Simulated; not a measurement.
**C$_{6}$H$_{19}$NZr$_{2}$: single-point calculation**

The run: single-point calculation of C$_{6}$H$_{19}$NZr$_{2}$ ([(Me)3Zr]2NH). Method and program: RHF-MP2, frozen core/def2-SVP.

The geometry comes from this level: PBE-D4/def2-SVP.

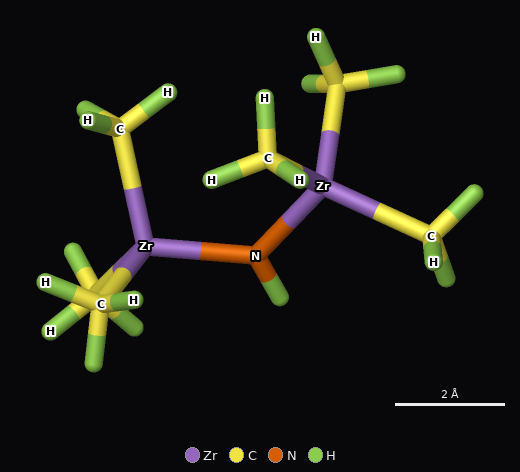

The structure (stick view, seen at a tilt). Sticks mark near contacts.

Input file
```yaml
crystal:
  periodic: [false, false, false]
  atoms:
    - {symbol: Zr, position_ang: [-1.133644, 0.142749, -1.420734]}
    - {symbol: C, position_ang: [-2.227519, -1.100943, 0.068030]}
    - {symbol: C, position_ang: [-0.199295, -1.228625, -2.916267]}
    - {symbol: C, position_ang: [-2.483246, 1.541252, -2.512691]}
    - {symbol: N, position_ang: [0.344390, 1.122703, -0.406569]}
    - {symbol: Zr, position_ang: [1.266072, 0.364339, 1.253372]}
    - {symbol: C, position_ang: [3.240790, 1.341370, 1.602727]}
    - {symbol: C, position_ang: [1.503137, -1.828219, 0.937161]}
    - {symbol: C, position_ang: [-0.028649, 0.681677, 3.044248]}
    - {symbol: H, position_ang: [-2.128280, -2.175133, -0.214002]}
    - {symbol: H, position_ang: [-1.866306, -1.000285, 1.116115]}
    - {symbol: H, position_ang: [-3.314001, -0.851420, 0.068776]}
    - {symbol: H, position_ang: [-0.919538, -2.040788, -3.176553]}
    - {symbol: H, position_ang: [0.033176, -0.680742, -3.859656]}
    - {symbol: H, position_ang: [0.741930, -1.712322, -2.573144]}
    - {symbol: H, position_ang: [-3.496303, 1.560948, -2.048716]}
    - {symbol: H, position_ang: [-2.114844, 2.590613, -2.553257]}
    - {symbol: H, position_ang: [-2.605372, 1.192695, -3.565006]}
    - {symbol: H, position_ang: [0.635933, 2.058717, -0.739202]}
    - {symbol: H, position_ang: [3.440018, 1.417850, 2.697545]}
    - {symbol: H, position_ang: [4.068927, 0.746318, 1.152493]}
    - {symbol: H, position_ang: [3.304536, 2.371823, 1.184601]}
    - {symbol: H, position_ang: [1.072103, -2.381708, 1.803211]}
    - {symbol: H, position_ang: [2.586108, -2.086835, 0.877037]}
    - {symbol: H, position_ang: [1.017291, -2.223683, 0.017598]}
    - {symbol: H, position_ang: [0.542310, 1.237078, 3.825047]}
    - {symbol: H, position_ang: [-0.968115, 1.243447, 2.853425]}
    - {symbol: H, position_ang: [-0.311600, -0.302847, 3.484401]}
basis:
  gaussian: {orbitals: def2-SVP, initial_orbitals: start.molden}
correlation: {method: mp2}
scf: {omitted_lower_state_checks: [starts]}
output: {orbitals: {seedname: orbitals}}
```

Machine: 4 threads of Arm Neoverse V2, 23 GiB of memory available, shared host.

Launch command:
```bash
dft run in.yaml --threads 4 --pin off --events-out ev --progress --plain --max-ram 6963MiB
```

Log
```
Functional definition: HF
  name "HF"
  cite "Fock, Z. Phys. 61, 126 (1930) doi:10.1007/BF01340294"
  parent pbe
  exchange = exact_x
  correlation = 0
these checks for a lower state are left out or cut short: starts
2679 factors; integrals over basis functions are off by at most 1.3e-3 eV
mean field evaluation 1: about -10490.8600 eV, gradient 2.6e1 eV
mean field evaluation 2: about -10492.4843 eV, gradient 1.7e0 eV
mean field evaluation 4: about -10492.5115 eV, gradient 8.6e-2 eV
mean field evaluation 8: about -10492.5115 eV, gradient 1.5e-6 eV
mean field -10492.51151499 eV, -385.5926860961 hartree, gradient 1.5e-6 eV, S^2 0.000000; 0 other end points of the search recorded, 0 dependent functions left out
7 core orbitals not correlated: weight in the atoms' cores, before any rotation towards them, 1.000 or more for the frozen orbitals, at most 0.000 for the correlated occupied ones
reference -10492.51151499 eV, -385.5926860961 hartree; 36, 36 occupied and 212, 212 virtual orbitals, 2679 factors
second order -42.80749945 eV of doubles, -0.00000000 eV of singles
Total energy: -10535.31901444 eV, -387.1658326851 hartree
Checks for a lower state left out: starts
```

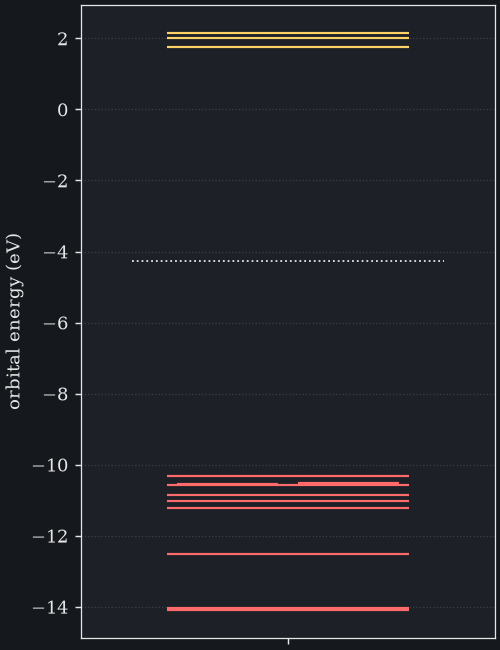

Orbital energies near the frontier; the dotted line parts filled from empty levels, and levels within 0.02 eV of each other stand side by side. Highest filled −10.31 eV, lowest empty 1.76 eV, 12.07 eV apart.

Key numbers

```json
{"quantity": "outcome", "value": "converged"}
{"quantity": "total energy", "value": "−10535.3190 eV"}
{"quantity": "mean-field energy", "value": "−10492.5115 eV"}
{"quantity": "SCF solution under orbital rotations", "value": "stable"}
{"quantity": "HOMO", "value": "−10.31 eV"}
{"quantity": "LUMO", "value": "1.76 eV"}
{"quantity": "wall time", "value": "9 s (CPU time 35 s)"}
{"quantity": "peak memory", "value": "0.92 GiB"}
```
